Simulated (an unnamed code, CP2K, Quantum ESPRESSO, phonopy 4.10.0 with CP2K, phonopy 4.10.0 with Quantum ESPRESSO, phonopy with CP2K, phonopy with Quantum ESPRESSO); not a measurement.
**TiAl3 (Pm-3m): converging finite-displacement phonons**

Aim: how the phonons of TiAl3 (Pm-3m) from displaced cells move with one setting.

Main program and level: Quantum ESPRESSO 7.5; DFT LDA, plane waves, GBRV ultrasoft pseudopotentials (first level).

### Step 1. Set-up

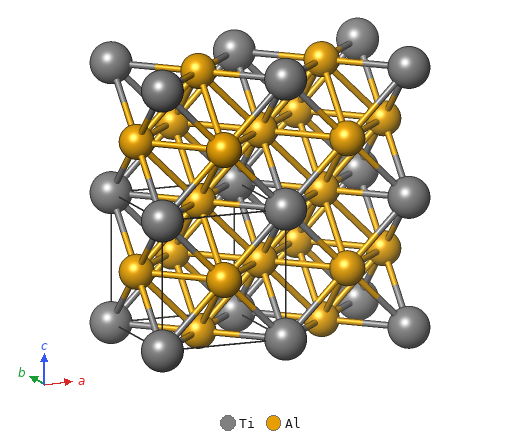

The cell as given, slightly off an axis (titanium grey, aluminium orange). 2×1×2 cells are drawn. Some periodic images of atoms are drawn too.

### Step 2. A probe with smearing

A cheap run with smearing and empty bands tells whether the crystal has a gap, which sets the smearing width and the k meshes later on.

This step: DFT LDA, scalar-relativistic, plane waves, PAW; PAW set soft_1 (unnamed code).

input.yaml

```yaml
crystal:
  lattice:
    - [3.95567125, 0.0, 0.0]
    - [0.0, 3.95567125, 0.0]
    - [0.0, 0.0, 3.95567125]
  atoms:
    - { symbol: Ti, position: [0.0, 0.0, 0.0] }
    - { symbol: Al, position: [0.5, 0.5, 0.0] }
    - { symbol: Al, position: [0.5, 0.0, 0.5] }
    - { symbol: Al, position: [0.0, 0.5, 0.5] }
kpoints:
  mp_grid: { grid: [4, 4, 4] }
hamiltonian:
  xc: lda
  pseudopotentials: { kind: paw, paw: { folder: soft_1 }, xc_functional: pbe }
scf:
  occupations: { method: gaussian, width: 0.1 }
output:
  forces: true
  stress: true
  eigenvalues: true
```

Launch:

```bash
dft run input.yaml --threads 2 --pin off --max-ram 5120MiB --backend cpu --events-out ev --progress --plain --runs-dir out
```

Numbers of over 12 decimals in the logs are rounded to 6 here.

What it wrote:

```text
Engine: dft, aarch64-unknown-linux-gnu
Pseudopotentials: kind: paw
Pseudopotential: Ti, paw, valence charge 12, recommended cutoff 420 eV (normal), soft_1/Ti.paw
Pseudopotential: Al, paw, valence charge 3, recommended cutoff 420 eV (normal), soft_1/Al.paw
Functional definition: SPW92
  exchange = slater_x
  correlation = pw_c
Crystal: 4 atoms, lattice volume = 61.896 Å³
Basis set: ecut = 420 eV, 1213 PW (Γ)
Bands: 15, of which v1, the nominal top of the filled ones, is band 11 counted from 1 (10 counted from 0)
Symmetry: 48 space group operations
Space group: Pm-3m (ITA 221), of the structure as read, at distance tolerance 4.0e-5 Å
k-points: 10 of 64
Non-local potential: Ti, projectors of the file, l = 0: 3, l = 1: 2, l = 2: 3, l = 3: 1
Non-local potential: Al, projectors of the file, l = 0: 2, l = 1: 2, l = 2: 1
PAW form: soft (Blöchl's): semilocal exchange-correlation on the pseudo side does not see the compensation charge
[...]
E_smearing   = -0.011658  (= −TS)
  E_closure    = 0.000000  (closes the sum)
  Σ components = -3990.530102   (vs F -3990.530102, Δ=0.00e0)
--- Forces (eV/Å), atoms counted from 1 ---
  atom   1  Ti     0.00000000    -0.00000000    -0.00000000
  atom   2  Al     0.00000000    -0.00000000    -0.00000000
  atom   3  Al     0.00000000    -0.00000000     0.00000000
  atom   4  Al    -0.00000000    -0.00000000     0.00000000
  max |Σ_I F_I| component: 7.72e-31 eV/Å
--- Stress (GPa, compression-positive) ---
       -3.678835      -0.000000       0.000000
       -0.000000      -3.678835       0.000000
        0.000000       0.000000      -3.678835
  P = ⅓ Tr σ = -3.6788 GPa (-36.788 kbar)
--- Band table (eV; the first three rows and the last of 10) ---
  k-point 0: bands = [... 7 lower, 8.0687, 8.0687, 8.0687, 10.3451, 10.3451, 10.3451, 10.9567, 14.2019]
  k-point 1: bands = [... 7 lower, 8.0167, 8.0167, 9.2724, 10.4629, 10.5423, 10.5423, 12.2765, 12.7255]
  k-point 2: bands = [... 7 lower, 7.9477, 8.0120, 10.5892, 10.9644, 10.9644, 11.1004, 11.2662, 11.4461]
  k-point 9: bands = [... 7 lower, 5.2703, 6.7533, 6.7533, 6.7533, 10.4056, 11.3522, 11.3522, 12.9639]
[key lines of the parts left out:]
SCF converged after 7 iterations
Free energy (F): -3990.530102 eV
Fermi energy:    10.357290 eV
```

Wall time 0.43 s (2 threads of Arm Neoverse V2, shared host); peak memory 0.27 GiB; 0.75 s of CPU time.

Numbers from this step:

* pressure: -3.679 GPa
* volume per atom: 15.47 Å³
* gap on the k-mesh: 0 eV

No gap opens on this mesh, so smearing is kept; the start stands at -3.7 GPa.

### Step 3. The level's own cell, Quantum ESPRESSO LDA

A level has its own equilibrium cell, which is sought here; levels that aren't relaxed below take the first one's cell. Plane waves with GBRV ultrasoft potentials: the basis doesn't move with the atoms and converges with the cutoff.

This step: DFT LDA, plane waves, GBRV ultrasoft pseudopotentials (Quantum ESPRESSO 7.5).

relax.py

```python
import os
import numpy as np
from ase.io import read, write
from ase.calculators.espresso import Espresso, EspressoProfile
from ase.constraints import FixSymmetry
from ase.optimize import BFGS
from ase.filters import FrechetCellFilter

def calculator(label):
    return Espresso(profile=EspressoProfile(command='mpirun -n 2 pw.x -nk 2', pseudo_dir=os.path.abspath('pseudo')), directory=label,
                    pseudopotentials={'Ti': 'Ti.upf', 'Al': 'Al.upf'}, kpts=(10, 10, 10),
                    input_data=dict(ecutwfc=54.0, ecutrho=324.0, occupations='smearing', smearing='fd', degauss=0.00735, conv_thr=1e-10,
                                    mixing_beta=0.7, electron_maxstep=200, tprnfor=True, tstress=True))

atoms = read('POSCAR')
atoms.set_constraint(FixSymmetry(atoms, symprec=1e-3))
atoms.calc = calculator('relax')
opt = BFGS(FrechetCellFilter(atoms), trajectory='relax.traj')
if not opt.run(fmax=0.002, steps=80):
    raise RuntimeError('relaxation not converged')
print('cell', atoms.cell.cellpar().round(4), 'volume per atom', round(atoms.get_volume() / len(atoms), 4))
```

POSCAR

```
Ti Al
 1.0000000000000000
     3.9556712500000000    0.0000000000000000    0.0000000000000000
     0.0000000000000000    3.9556712500000000    0.0000000000000000
     0.0000000000000000    0.0000000000000000    3.9556712500000000
 Ti  Al 
   1   3
Direct
  0.0000000000000000  0.0000000000000000  0.0000000000000000
  0.5000000000000000  0.5000000000000000  0.0000000000000000
  0.5000000000000000  0.0000000000000000  0.5000000000000000
  0.0000000000000000  0.5000000000000000  0.5000000000000000
```

Launch:

```bash
python relax.py
```

What it wrote:

```text
[clock times left out]
Step          Energy          fmax
BFGS:    0    -1895.139994        0.364025
BFGS:    1    -1895.145363        0.324284
BFGS:    2    -1895.165228        0.013860
BFGS:    3    -1895.165265        0.000439
cell [ 3.9105  3.9105  3.9105 90.     90.     90.    ] volume per atom 14.9504
```

Relaxation path:

```tsv
step	energy less that of the first step (eV)	volume (Å³)
1	0.0000	61.90
2	-0.0054	61.65
3	-0.0252	59.72
4	-0.0253	59.80
```

```tsv
conventional cell, symmetrised	before	after	change
a (Å)	3.956	3.911	-1.1 %
b (Å)	3.956	3.911	-1.1 %
c (Å)	3.956	3.911	-1.1 %
volume (Å³/atom)	15.47	14.95	-3.4 %
```

Final coordinates:

```
CELL_PARAMETERS angstrom
3.91054 0.00000 0.00000
0.00000 3.91054 0.00000
0.00000 0.00000 3.91054
ATOMIC_POSITIONS crystal
Ti 0.00000 0.00000 0.00000
Al 0.50000 0.50000 0.00000
Al 0.50000 0.00000 0.50000
Al 0.00000 0.50000 0.50000
```

Worked out from the results:

| Property | Result |
| --- | --- |
| volume per atom | 14.95 Å³ |

The cutoff is raised for this step, since the stress converges more slowly than the forces and a low one would shrink the cell.

### Step 4. Forces on displaced atoms, Quantum ESPRESSO LDA (own cell)

At the zone centre all cells move alike, so single atoms of the unit cell are moved, by 0.02 Å along the few directions that symmetry leaves unlike. A plane-wave run of another program serves as the yardstick of the series.

forces.py

```python
import os
import numpy as np
from ase.io import read, write
from ase.calculators.espresso import Espresso, EspressoProfile
from glob import glob

def calculator(label):
    return Espresso(profile=EspressoProfile(command='mpirun -n 2 pw.x -nk 2', pseudo_dir=os.path.abspath('pseudo')), directory=label,
                    pseudopotentials={'Ti': 'Ti.upf', 'Al': 'Al.upf'}, kpts=(10, 10, 10),
                    input_data=dict(ecutwfc=40.0, ecutrho=240.0, occupations='smearing', smearing='fd', degauss=0.00735, conv_thr=1e-10,
                                    mixing_beta=0.7, electron_maxstep=200, tprnfor=True, tstress=False))

forces = []
for name in sorted(glob('POSCAR-*')):
    atoms = read(name, format='vasp')
    atoms.calc = calculator(name.replace('POSCAR', 'disp'))
    forces.append(atoms.get_forces())
    print(name, 'energy', round(atoms.get_potential_energy(), 6), 'eV  largest force', round(float(abs(forces[-1]).max()), 5), 'eV/A', flush=True)
np.save('forces.npy', np.array(forces))
```

POSCAR

```
Ti Al
 1.0000000000000000
     3.9105439000000000    0.0000000000000000    0.0000000000000000
     0.0000000000000000    3.9105439000000000    0.0000000000000000
     0.0000000000000000    0.0000000000000000    3.9105439000000000
 Ti  Al 
   1   3
Direct
  0.0000000000000000  0.0000000000000000  0.0000000000000000
  0.5000000000000000  0.5000000000000000  0.0000000000000000
  0.5000000000000000  0.0000000000000000  0.5000000000000000
  0.0000000000000000  0.5000000000000000  0.5000000000000000
```

displace.py

```python
import phonopy
from phonopy.interface.calculator import read_crystal_structure, write_supercells_with_displacements

cell, info = read_crystal_structure('POSCAR', interface_mode='vasp')
ph = phonopy.Phonopy(cell, supercell_matrix=[1, 1, 1], primitive_matrix='P')
ph.generate_displacements(distance=0.02)
write_supercells_with_displacements('vasp', ph.supercell, ph.supercells_with_displacements)
ph.save('phonopy_disp.yaml')
print(len(ph.supercells_with_displacements), 'displaced supercells of', len(ph.supercell), 'atoms')
```

Launch:

```bash
python displace.py
python forces.py
```

What it wrote:

```text
POSCAR-001 energy -1895.162479 eV  largest force 0.19207 eV/A
POSCAR-002 energy -1895.162885 eV  largest force 0.10797 eV/A
```

The largest force components lie between 0.11 and 0.19 eV/Å. The forces are taken at 40 Ry, well under the cutoff of the relaxation, so they carry a larger basis error.

### Step 5. From forces to phonons, Quantum ESPRESSO LDA (own cell)

Forces over shifts give the constants, symmetry fills in the rest, and the drift of the forces is removed so that the acoustic modes vanish at Γ.

phonons.py

```python
import numpy as np
import phonopy

ph = phonopy.load('phonopy_disp.yaml', produce_fc=False, is_nac=False)
f = np.load('forces.npy')
ph.forces = f - f.mean(axis=1, keepdims=True)
ph.produce_force_constants()
ph.symmetrize_force_constants()
ph.run_qpoints([[0, 0, 0]])
print('THz', np.round(ph.qpoints.frequencies[0], 3))
ph.set_irreps([0, 0, 0], degeneracy_tolerance=0.05)
ph.show_irreps()
```

Launch:

```bash
python phonons.py
```

What it wrote:

```text
THz [-0.    -0.     0.     7.992  7.992  7.992  8.47   8.47   8.47  10.766
 10.766 10.766]

-------------------------------
  Irreducible representations
-------------------------------
q-point: [0. 0. 0.]
Point group: m-3m
Point group at q-point: m-3m

Original rotation matrices:

     1         2         3         4         5         6
 --------  --------  --------  --------  --------  --------
  1  0  0  -1  0  0   0 -1  0   0  1  0  -1  0  0   1  0  0
  0  1  0   0 -1  0   1  0  0  -1  0  0   0 -1  0   0  1  0
  0  0  1   0  0 -1   0  0  1   0  0 -1   0  0  1   0  0 -1

     7         8         9        10        11        12
 --------  --------  --------  --------  --------  --------
  0  1  0   0 -1  0   1  0  0  -1  0  0   0 -1  0   0  1  0
 -1  0  0   1  0  0   0 -1  0   0  1  0  -1  0  0   1  0  0
  0  0  1   0  0 -1   0  0 -1   0  0  1   0  0 -1   0  0  1

    13        14        15        16        17        18
 --------  --------  --------  --------  --------  --------
 -1  0  0   1  0  0   0  1  0   0 -1  0   0  0  1   0  0 -1
  0  1  0   0 -1  0   1  0  0  -1  0  0   1  0  0  -1  0  0
  0  0 -1   0  0  1   0  0 -1   0  0  1   0  1  0   0 -1  0

    19        20        21        22        23        24
 --------  --------  --------  --------  --------  --------
  0  0  1   0  0 -1   0  0  1   0  0 -1   0  0  1   0  0 -1
  0 -1  0   0  1  0  -1  0  0   1  0  0   0  1  0   0 -1  0
  1  0  0  -1  0  0   0 -1  0   0  1  0  -1  0  0   1  0  0

    25        26        27        28        29        30
 --------  --------  --------  --------  --------  --------
  0  0 -1   0  0  1   0  0 -1   0  0  1   0  0 -1   0  0  1
  1  0  0  -1  0  0   0 -1  0   0  1  0  -1  0  0   1  0  0
  0 -1  0   0  1  0  -1  0  0   1  0  0   0  1  0   0 -1  0

    31        32        33        34        35        36
 --------  --------  --------  --------  --------  --------
  0  0 -1   0  0  1   0  1  0   0 -1  0   1  0  0  -1  0  0
[...]
37        38        39        40        41        42
 --------  --------  --------  --------  --------  --------
[...]
43        44        45        46        47        48
 --------  --------  --------  --------  --------  --------
[...]
Transformation matrix:

 1.000  0.000  0.000
 0.000  1.000  0.000
 0.000  0.000  1.000

Rotation matrices after transformation matrix:

     E         i        C4        S4       C4^2       sgh
 --------  --------  --------  --------  --------  --------
[...]
C4        S4       C4^2       sgh       C2        sgd
 --------  --------  --------  --------  --------  --------
[...]
C4^2       sgh       C2        sgd       C3        S6
 --------  --------  --------  --------  --------  --------
[...]
C2        sgd       C3        S6        C4        S4
 --------  --------  --------  --------  --------  --------
[...]
C3        S6        C2        sgd       C3        S6
 --------  --------  --------  --------  --------  --------
[...]
C4        S4        C3        S6        C4        S4
 --------  --------  --------  --------  --------  --------
[...]
0  1  0   0 -1  0   0  0  1   0  0 -1   0  0  1   0  0 -1
  1  0  0  -1  0  0   1  0  0  -1  0  0   0 -1  0   0  1  0

    C3        S6        C2        sgd       C3        S6
 --------  --------  --------  --------  --------  --------
  0 -1  0   0  1  0  -1  0  0   1  0  0   0 -1  0   0  1  0
  0  0  1   0  0 -1   0  0  1   0  0 -1   0  0 -1   0  0  1
 -1  0  0   1  0  0   0  1  0   0 -1  0   1  0  0  -1  0  0

    C2        sgd       C3        S6        C4        S4
 --------  --------  --------  --------  --------  --------
 -1  0  0   1  0  0   0  1  0   0 -1  0   1  0  0  -1  0  0
  0  0 -1   0  0  1   0  0 -1   0  0  1   0  0 -1   0  0  1
  0 -1  0   0  1  0  -1  0  0   1  0  0   0  1  0   0 -1  0

Character table:

  1 (  -0.000): T1u
    ( 3,   0.0) ( 3, 180.0) ( 1,   0.0) ( 1, 180.0) ( 1, 180.0) ( 1,   0.0)
    ( 1,   0.0) ( 1, 180.0) ( 1, 180.0) ( 1,   0.0) ( 1, 180.0) ( 1,   0.0)
    ( 1, 180.0) ( 1,   0.0) ( 1, 180.0) ( 1,   0.0) ( 0,   0.0) ( 0,   0.0)
    ( 1, 180.0) ( 1,   0.0) ( 0,   0.0) ( 0,   0.0) ( 1,   0.0) ( 1, 180.0)
    ( 0,   0.0) ( 0,   0.0) ( 1, 180.0) ( 1,   0.0) ( 0,   0.0) ( 0,   0.0)
    ( 1,   0.0) ( 1, 180.0) ( 0,   0.0) ( 0,   0.0) ( 1,   0.0) ( 1, 180.0)
    ( 0,   0.0) ( 0,   0.0) ( 1, 180.0) ( 1,   0.0) ( 0,   0.0) ( 0,   0.0)
    ( 1, 180.0) ( 1,   0.0) ( 0,   0.0) ( 0,   0.0) ( 1,   0.0) ( 1, 180.0)

  4 (   7.992): T1u
    ( 3,   0.0) ( 3, 180.0) ( 1,   0.0) ( 1, 180.0) ( 1, 180.0) ( 1,   0.0)
    ( 1,   0.0) ( 1, 180.0) ( 1, 180.0) ( 1,   0.0) ( 1, 180.0) ( 1,   0.0)
    ( 1, 180.0) ( 1,   0.0) ( 1, 180.0) ( 1,   0.0) ( 0,   0.0) ( 0,   0.0)
    ( 1, 180.0) ( 1,   0.0) ( 0,   0.0) ( 0,   0.0) ( 1,   0.0) ( 1, 180.0)
    ( 0,   0.0) ( 0,   0.0) ( 1, 180.0) ( 1,   0.0) ( 0,   0.0) ( 0,   0.0)
    ( 1,   0.0) ( 1, 180.0) ( 0,   0.0) ( 0,   0.0) ( 1,   0.0) ( 1, 180.0)
    ( 0,   0.0) ( 0,   0.0) ( 1, 180.0) ( 1,   0.0) ( 0,   0.0) ( 0,   0.0)
    ( 1, 180.0) ( 1,   0.0) ( 0,   0.0) ( 0,   0.0) ( 1,   0.0) ( 1, 180.0)

  7 (   8.470): T2u
[...]
10 (  10.766): T1u
    ( 3,   0.0) ( 3, 180.0) ( 1,   0.0) ( 1, 180.0) ( 1, 180.0) ( 1,   0.0)
    ( 1,   0.0) ( 1, 180.0) ( 1, 180.0) ( 1,   0.0) ( 1, 180.0) ( 1,   0.0)
    ( 1, 180.0) ( 1,   0.0) ( 1, 180.0) ( 1,   0.0) ( 0,   0.0) ( 0,   0.0)
    ( 1, 180.0) ( 1,   0.0) ( 0,   0.0) ( 0,   0.0) ( 1,   0.0) ( 1, 180.0)
    ( 0,   0.0) ( 0,   0.0) ( 1, 180.0) ( 1,   0.0) ( 0,   0.0) ( 0,   0.0)
    ( 1,   0.0) ( 1, 180.0) ( 0,   0.0) ( 0,   0.0) ( 1,   0.0) ( 1, 180.0)
    ( 0,   0.0) ( 0,   0.0) ( 1, 180.0) ( 1,   0.0) ( 0,   0.0) ( 0,   0.0)
    ( 1, 180.0) ( 1,   0.0) ( 0,   0.0) ( 0,   0.0) ( 1,   0.0) ( 1, 180.0)
```

Numbers from this step:

```yaml
highest_optical_zone_centre_mode_no_lo_to_term: 359.1 cm⁻¹
lowest_optical_zone_centre_mode: 266.6 cm⁻¹
```

No LO-TO term; unit eigenvectors of the mass-weighted matrix. The modes at Γ (shares of kinetic energy by element, %):

```tsv
mode	frequency (cm⁻¹)	symmetry	Ti %	Al %
1	0.0	T1u	37	63
2	0.0	T1u	37	63
3	0.0	T1u	37	63
4	266.6	T1u	46	54
5	266.6	T1u	46	54
6	266.6	T1u	46	54
7	282.5	T2u	0	100
8	282.5	T2u	0	100
9	282.5	T2u	0	100
10	359.1	T1u	17	83
11	359.1	T1u	17	83
12	359.1	T1u	17	83
```

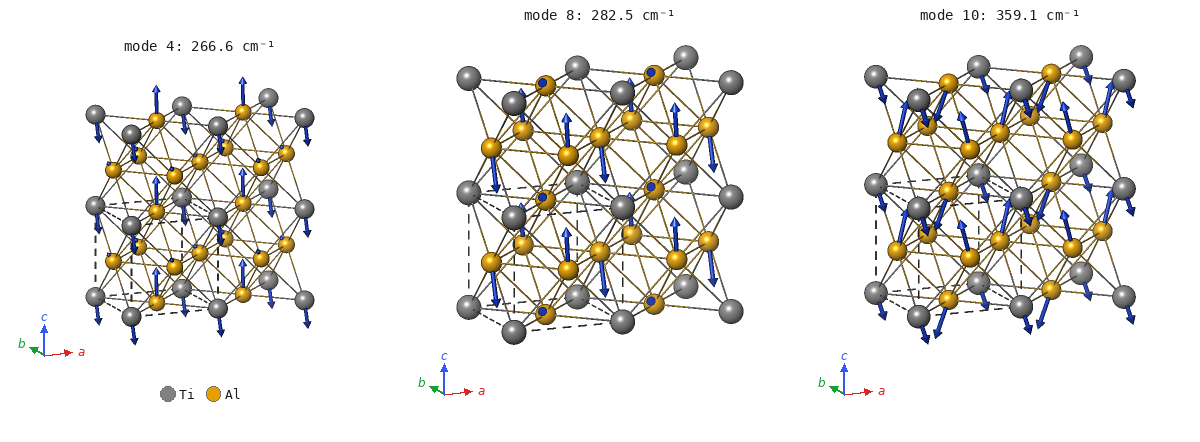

Displacement patterns of modes 4, 8 and 10 at Γ; arrows are exaggerated. 2×1×2 cells are drawn. Some periodic images of atoms are drawn too.

The lowest optical mode at Γ lies at 267 cm⁻¹.

### Step 6. Forces on displaced atoms, shift 0.02 Å

A small shift can drown in the noise of the forces and a large one picks up anharmonic terms, so the shift is scanned. Gaussian orbitals (SZV-MOLOPT-SR-GTH) carry the states and a plane-wave grid the density; both limit the forces.

This step: DFT LDA, Gaussian and plane waves, SZV-MOLOPT-SR-GTH basis, GTH pseudopotentials (CP2K 2026.2).

forces.py

```python
import os
import numpy as np
from ase.io import read, write
from ase.units import Rydberg
from ase.calculators.cp2k import CP2K
from glob import glob

INP = '''&FORCE_EVAL
 &DFT
  &XC
   &XC_FUNCTIONAL PADE
   &END
  &END
  &MGRID
   REL_CUTOFF 60
  &END
  &QS
   EPS_DEFAULT 1E-12
  &END
  &KPOINTS
   SCHEME MONKHORST-PACK 12 12 12
   GAMMA_CENTERED T
  &END
  &SCF
   EPS_SCF 2E-8
   SCF_GUESS ATOMIC
   ADDED_MOS 8
   &DIAGONALIZATION
   &END
   &MIXING
    METHOD BROYDEN_MIXING
    ALPHA 0.2
    NBUFFER 10
   &END
   &SMEAR
    METHOD FERMI_DIRAC
    ELECTRONIC_TEMPERATURE 1160
   &END
  &END
 &END
&END'''

def calculator(label):
    return CP2K(command='mpirun -n 2 cp2k.psmp -s', label=label, xc=None, basis_set='SZV-MOLOPT-SR-GTH', basis_set_file='BASIS_MOLOPT',
                potential_file='GTH_POTENTIALS', pseudo_potential='GTH-PADE', cutoff=800 * Rydberg, max_scf=200,
                stress_tensor=False, print_level='MEDIUM', inp=INP)

forces = []
for name in sorted(glob('POSCAR-*')):
    atoms = read(name, format='vasp')
    atoms.calc = calculator(name.replace('POSCAR', 'disp'))
    forces.append(atoms.get_forces())
    print(name, 'energy', round(atoms.get_potential_energy(), 6), 'eV  largest force', round(float(abs(forces[-1]).max()), 5), 'eV/A', flush=True)
    atoms.calc.close()
np.save('forces.npy', np.array(forces))
```

POSCAR is that of step 4.

displace.py is that of step 4.

Launch:

```bash
python displace.py
python forces.py
```

What it wrote:

```text
POSCAR-001 energy -1752.307463 eV  largest force 0.18858 eV/A
POSCAR-002 energy -1752.30782 eV  largest force 0.11063 eV/A
```

The largest force components lie between 0.11 and 0.19 eV/Å.

### Step 7. Force constants by phonopy, shift 0.02 Å

phonons.py is that of step 5.

Launch:

```bash
python phonons.py
```

What it wrote:

```text
THz [-0.     0.     0.     7.436  7.436  7.436  7.863  7.863  7.863 11.851
 11.851 11.851]

-------------------------------
  Irreducible representations
-------------------------------
q-point: [0. 0. 0.]
Point group: m-3m
Point group at q-point: m-3m

Original rotation matrices:

     1         2         3         4         5         6
 --------  --------  --------  --------  --------  --------
  1  0  0  -1  0  0   0 -1  0   0  1  0  -1  0  0   1  0  0
  0  1  0   0 -1  0   1  0  0  -1  0  0   0 -1  0   0  1  0
  0  0  1   0  0 -1   0  0  1   0  0 -1   0  0  1   0  0 -1

     7         8         9        10        11        12
 --------  --------  --------  --------  --------  --------
[...]
13        14        15        16        17        18
 --------  --------  --------  --------  --------  --------
[...]
37        38        39        40        41        42
[...]
43        44        45        46        47        48
[...]
Transformation matrix:

 1.000  0.000  0.000
 0.000  1.000  0.000
 0.000  0.000  1.000
[...]
C4^2       sgh       C2        sgd       C3        S6
[...]
C2        sgd       C3        S6        C4        S4
[...]
C3        S6        C2        sgd       C3        S6
[...]
C4        S4        C3        S6        C4        S4
[...]
C3        S6        C2        sgd       C3        S6
 --------  --------  --------  --------  --------  --------
[...]
C2        sgd       C3        S6        C4        S4
 --------  --------  --------  --------  --------  --------
[...]
0  0 -1   0  0  1   0  0 -1   0  0  1   0  0 -1   0  0  1
  0 -1  0   0  1  0  -1  0  0   1  0  0   0  1  0   0 -1  0

Character table:

  1 (  -0.000): T1u
    ( 3,   0.0) ( 3, 180.0) ( 1,   0.0) ( 1, 180.0) ( 1, 180.0) ( 1,   0.0)
    ( 1,   0.0) ( 1, 180.0) ( 1, 180.0) ( 1,   0.0) ( 1, 180.0) ( 1,   0.0)
    ( 1, 180.0) ( 1,   0.0) ( 1, 180.0) ( 1,   0.0) ( 0,   0.0) ( 0,   0.0)
[...]
4 (   7.436): T1u
[...]
7 (   7.863): T2u
[...]
10 (  11.851): T1u
[...]
( 0,   0.0) ( 0,   0.0) ( 1, 180.0) ( 1,   0.0) ( 0,   0.0) ( 0,   0.0)
    ( 1, 180.0) ( 1,   0.0) ( 0,   0.0) ( 0,   0.0) ( 1,   0.0) ( 1, 180.0)
```

The highest optical mode goes from 359 cm⁻¹ in the first run to 395 cm⁻¹ in the same cell.

(Continued in part 2 of 3.)

[Host names and launcher messages were left out of these logs when they were recorded.]

[Logs are printed without paths, hosts, clocks, repeated set-up lines and the standing remarks that a program may print on its own settings, such as how far it seeks lower states.]

[Hosts, paths, dates, database ids (printed as entryN), source tags and the programs' standing remarks are cut or masked in the printed files.]
